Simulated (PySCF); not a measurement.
# revPBE/6-311+G(d,p) run of CHClF2 (difluorochloromethane)

What is the vertical ionisation energy of CHClF2 (difluorochloromethane) at revPBE/6-311+G**? The job is set up through a Python script.

The results are computed with PySCF 2.14.0.

2 further runs of the same task are left out: 2 set aside as unsound or not needed. Runs told in other sessions of the task aren't counted.

### Step 1. The molecule

CHClF2: 5 atoms, total charge 0, spin state singlet. SMILES: `FC(F)Cl`. Geometry: relaxed at PBE0-D4/def2-TZVP.

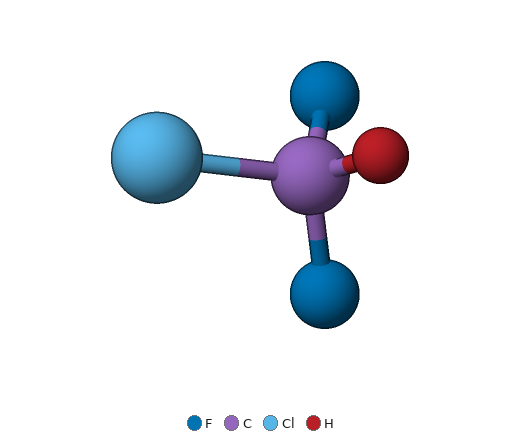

The structure, seen from a chosen angle (fluorine blue, carbon purple, chlorine blue, hydrogen red).

### Step 2. The energy at revPBE/6-311+G(d,p)

File calc.py:

```python
from pyscf import gto, dft

mol = gto.Mole()
mol.atom = '''
F      0.073510    -1.073553     2.309812
C      0.206736     0.044598     0.053479
F      1.595307    -1.409547    -1.468128
Cl    -2.855376     0.394764    -1.210937
H      1.074498     1.904466     0.237728
'''
mol.max_memory = 1860
mol.verbose = 3
mol.basis = '6-311+g**'
mol.unit = 'bohr'
mol.charge = 0
mol.build()

myscf = dft.RKS(mol)
myscf.xc = 'revpbe'
myscf.grids.level = 5
myscf.conv_tol = 1e-10
myscf.kernel()
if not myscf.converged:
    myscf = myscf.newton().run(myscf.mo_coeff, myscf.mo_occ)

e_final = myscf.e_tot
print('E = %.10f Eh' % e_final)
```

Command:

```console
$ OMP_NUM_THREADS=1 python calc.py
```

Log:

```text
converged SCF energy = -698.512984070808
E = -698.5129840708 Eh
```

It took 15 s on 1 thread of Arm Neoverse V2, shared host; peak memory 0.52 GiB.

### Step 3. The doublet cation at the same level

File run.py:

```python
from pyscf import gto, dft

mol = gto.M(
    atom='''
F    0.038900  -0.568100   1.222300
C    0.109400   0.023600   0.028300
F    0.844200  -0.745900  -0.776900
Cl  -1.511000   0.208900  -0.640800
H    0.568600   1.007800   0.125800
''',
    charge=1,
    basis='6-311+g**',
    spin=1,
    max_memory=1860,
    verbose=4,
)

ks = dft.UKS(mol, xc='revpbe')
ks.conv_tol = 1e-10
ks.grids.level = 5
ks.kernel()
if not ks.converged:
    ks = ks.newton().run(ks.mo_coeff, ks.mo_occ)

e_final = ks.e_tot
print('E = %.10f Eh' % e_final)
```

Command:

```console
$ OMP_NUM_THREADS=1 python run.py
```

Log:

```text
PySCF version 2.14.0

[INPUT] num. atoms = 5
[INPUT] num. electrons = 41
[INPUT] charge = 1
[INPUT] spin (= nelec alpha-beta = 2S) = 1
[INPUT] symmetry False subgroup None
[INPUT] Mole.unit = angstrom
[INPUT] Symbol           X                Y                Z      unit          X                Y                Z       unit  Magmom
[INPUT]  1 F      0.038900000000  -0.568100000000   1.222300000000 AA    0.073510346246  -1.073553411365   2.309812242056 Bohr   0.0
[INPUT]  2 C      0.109400000000   0.023600000000   0.028300000000 AA    0.206736038027   0.044597536540   0.053479249325 Bohr   0.0
[INPUT]  3 F      0.844200000000  -0.745900000000  -0.776900000000 AA    1.595306794358  -1.409546716313  -1.468128226175 Bohr   0.0
[INPUT]  4 Cl    -1.511000000000   0.208900000000  -0.640800000000 AA   -2.855376174218   0.394763787422  -1.210936500621 Bohr   0.0
[INPUT]  5 H      0.568600000000   1.007800000000   0.125800000000 AA    1.074498274428   1.904465988337   0.237727546470 Bohr   0.0

nuclear repulsion = 168.406745040381
number of shells = 48
number of NR pGTOs = 165
number of NR cGTOs = 102
basis = 6-311+g**
ecp = {}

******** <class 'pyscf.dft.uks.UKS'> ********
method = UKS
initial guess = minao
damping factor = 0
level_shift factor = 0
DIIS = <class 'pyscf.scf.diis.CDIIS'>
diis_start_cycle = 1
diis_space = 8
diis_damp = 0
SCF conv_tol = 1e-10
SCF conv_tol_grad = None
SCF max_cycles = 50
direct_scf = True
direct_scf_tol = 1e-13
number electrons alpha = 21  beta = 20
XC library pyscf.dft.libxc version 7.0.0
    S. Lehtola, C. Steigemann, M. J.T. Oliveira, and M. A.L. Marques.,  SoftwareX 7, 1–5 (2018)
XC functionals = revpbe
    Y. Zhang and W. Yang.,  Phys. Rev. Lett. 80, 890 (1998)
    J. P. Perdew, K. Burke, and M. Ernzerhof.,  Phys. Rev. Lett. 77, 3865 (1996)
    J. P. Perdew, K. Burke, and M. Ernzerhof.,  Phys. Rev. Lett. 78, 1396 (1997)
radial grids:
    Treutler-Ahlrichs [JCP 102, 346 (1995); DOI:10.1063/1.469408] (M4) radial grids

becke partition: Becke, JCP 88, 2547 (1988); DOI:10.1063/1.454033
pruning grids: <function nwchem_prune>
grids dens level: 5
symmetrized grids: False
atomic radii adjust function: <function treutler_atomic_radii_adjust>
small_rho_cutoff = 0
Set gradient conv threshold to 1e-05
tot grids = 197328
init E= -698.945456178386
[... the frontier-level lines of each cycle are left out ...]


cycle= 1 E= -697.943156149624  delta_E=    1  |g|= 0.568  |ddm|= 1.46


cycle= 2 E= -696.767970518749  delta_E= 1.18  |g|= 1.83  |ddm|= 1.58
cycle= 3 E= -698.018567646609  delta_E= -1.25  |g|= 0.293  |ddm|= 1.37
cycle= 4 E= -697.97904148407  delta_E= 0.0395  |g|= 0.353  |ddm|=  0.8
cycle= 5 E= -698.051157266381  delta_E= -0.0721  |g|= 0.138  |ddm|= 0.741
cycle= 6 E= -698.065555053277  delta_E= -0.0144  |g|= 0.0332  |ddm|= 0.316
cycle= 7 E= -698.064773894499  delta_E= 0.000781  |g|= 0.0465  |ddm|= 0.0527
cycle= 8 E= -698.06605155943  delta_E= -0.00128  |g|= 0.0171  |ddm|= 0.0467
cycle= 9 E= -698.066228815323  delta_E= -0.000177  |g|= 0.00659  |ddm|= 0.0176
cycle= 10 E= -698.066248203137  delta_E= -1.94e-05  |g|= 0.00312  |ddm|= 0.00595
cycle= 11 E= -698.066254804086  delta_E= -6.6e-06  |g|= 0.000217  |ddm|= 0.00541
cycle= 12 E= -698.066254817755  delta_E= -1.37e-08  |g|= 0.000155  |ddm|= 0.000319
cycle= 13 E= -698.066254833974  delta_E= -1.62e-08  |g|= 3.9e-05  |ddm|= 0.000276
cycle= 14 E= -698.066254835751  delta_E= -1.78e-09  |g|= 2.88e-05  |ddm|= 0.000313
cycle= 15 E= -698.066254835175  delta_E= 5.76e-10  |g|= 2.78e-05  |ddm|= 0.000127
cycle= 16 E= -698.066254833558  delta_E= 1.62e-09  |g|= 1.86e-05  |ddm|= 0.000543
cycle= 17 E= -698.066254832596  delta_E= 9.62e-10  |g|= 2.83e-05  |ddm|= 0.000524
cycle= 18 E= -698.066254833163  delta_E= -5.68e-10  |g|= 4.03e-06  |ddm|= 7.57e-05
cycle= 19 E= -698.066254833162  delta_E= 1.02e-12  |g|= 5.46e-06  |ddm|= 6.09e-05
Extra cycle  E= -698.066254832957  delta_E= 2.05e-10  |g|= 2.15e-05  |ddm|= 3.05e-05
converged SCF energy = -698.066254832957  <S^2> = 0.75184832  2S+1 = 2.0018475
E = -698.0662548330 Eh
```

Wall time 41 s (1 thread of Arm Neoverse V2, shared host); peak memory 0.54 GiB.

### Step 4. What came out

Level: revPBE/6-311+G**.

| quantity | value |
| --- | --- |
| singlet CHClF2: total energy | -698.51298 Eh |
| singlet CHClF2: dipole moment | 1.44 D |
| singlet CHClF2: HOMO energy | -8.17 eV |
| singlet CHClF2: LUMO energy | -0.85 eV |
| singlet CHClF2: HOMO–LUMO gap | 7.31 eV |
| doublet cation: total energy | -698.06625 Eh |
| doublet cation: HOMO energy (highest over α and β) | -16.04 eV |
| doublet cation: LUMO energy (lowest over α and β) | -15.98 eV |
| doublet cation: ⟨S²⟩ | 0.752 |
| vertical ionisation energy (to the doublet cation) | 12.156 eV |

In words: Removing an electron at fixed nuclei costs 12.16 eV (280 kcal/mol). −ε(HOMO) before ionisation, 8.17 eV, is 3.99 eV below this ionisation energy. Mulliken charges (singlet CHClF2) run from -0.37 on C2 to +0.22 on H5; in a basis this large or diffuse they mean little. Mulliken charges (doublet cation) run from -0.36 on C2 to +0.81 on Cl4; in a basis this large or diffuse they mean little.
